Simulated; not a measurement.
**Run report: C2H4BO (charge +1), single-point calculation**

System: C2H4BO, charge +1.
Method: RKS PBE0-D4/def2-TZVPP.

The geometry comes from this level: PBE0-D4/def2-TZVP.

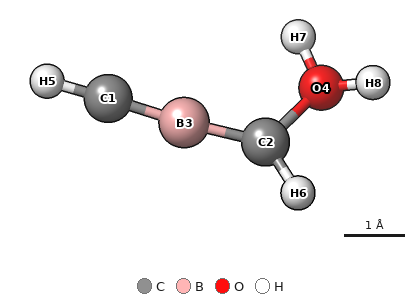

The input geometry (ball-and-stick view, seen at a tilt; atoms are numbered from 1 in the order of the input). Bond lengths as drawn: B–C 1.35 to 1.42 Å, C–H 1.07 to 1.08 Å, C–O 1.46 Å and H–O 0.98 Å.

Summary:

```csv
quantity,value
outcome,converged
total energy,−4845.4893 eV
mean-field energy,−4845.4088 eV
dispersion energy,−0.0805 eV
SCF solution under orbital rotations,stable
HOMO,−12.23 eV
LUMO,−9.09 eV
hardware,"2 threads of Intel Xeon, 31 GiB of memory available, shared host"
wall time,1.4 s (CPU time 2.5 s)
peak memory,0.32 GiB
```

Input:
```yaml
crystal:
  periodic: [false, false, false]
  atoms:
    - {symbol: C, position_ang: [0.295083, 1.725061, -1.320902]}
    - {symbol: C, position_ang: [-0.194993, -0.017930, 0.767061]}
    - {symbol: B, position_ang: [0.038058, 0.913468, -0.275165]}
    - {symbol: O, position_ang: [-0.289222, -1.430508, 0.426681]}
    - {symbol: H, position_ang: [0.501618, 2.402133, -2.129663]}
    - {symbol: H, position_ang: [-0.379301, 0.087497, 1.828501]}
    - {symbol: H, position_ang: [-0.020975, -1.635627, -0.491116]}
    - {symbol: H, position_ang: [0.071146, -2.063724, 1.077727]}
basis:
  gaussian: {orbitals: def2-TZVPP}
total_charge: 1
hamiltonian: {xc: pbe0, dispersion: d4}
output: {orbitals: {seedname: orbitals}}
```

Run as:
```bash
dft run in.yaml --threads 2 --pin off --events-out ev --progress --plain --max-ram 4352MiB
```

What the program printed:
```
Functional definition: PBE0
  name "PBE0"
  cite "Adamo & Barone, J. Chem. Phys. 110, 6158 (1999) doi:10.1063/1.478522"
  cite "Perdew, Burke & Ernzerhof, Phys. Rev. Lett. 77, 3865 (1996) doi:10.1103/PhysRevLett.77.3865"
  parent pbe
  parameter a = 0.25
  parameter kappa = 0.804
  parameter beta = 0.06672455060314922
  exchange = (1 - a)*pbe_x(kappa = kappa, mu = beta*pi^2/3) + a*exact_x
  correlation = pbe_c(beta = beta)
916 factors; their error is unknown
mean field evaluation 1: about -4836.4940 eV, gradient 6.7e1 eV
mean field evaluation 2: about -4835.5306 eV, gradient 7.4e1 eV
mean field evaluation 4: about -4844.8518 eV, gradient 1.4e1 eV
mean field evaluation 8: about -4845.4041 eV, gradient 2.4e-1 eV
mean field evaluation 16: about -4845.4087 eV, gradient 4.0e-4 eV
mean field -4845.40873652 eV, -178.0654867310 hartree, gradient 2.5e-5 eV, S^2 0.000000; 0 other end points of the search recorded, 0 dependent functions left out
reference -4845.40876478 eV, -178.0654877696 hartree; 14, 14 occupied and 166, 166 virtual orbitals, 916 factors
Total energy: -4845.48927924 eV, -178.0684466213 hartree
```

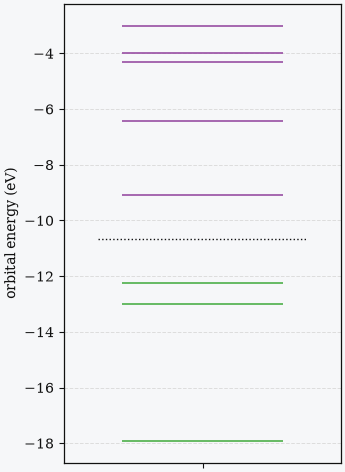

Orbital energies near the frontier; the dotted line parts filled from empty levels, and levels within 0.02 eV of each other stand side by side. Highest filled −12.23 eV, lowest empty −9.09 eV, 3.14 eV apart.
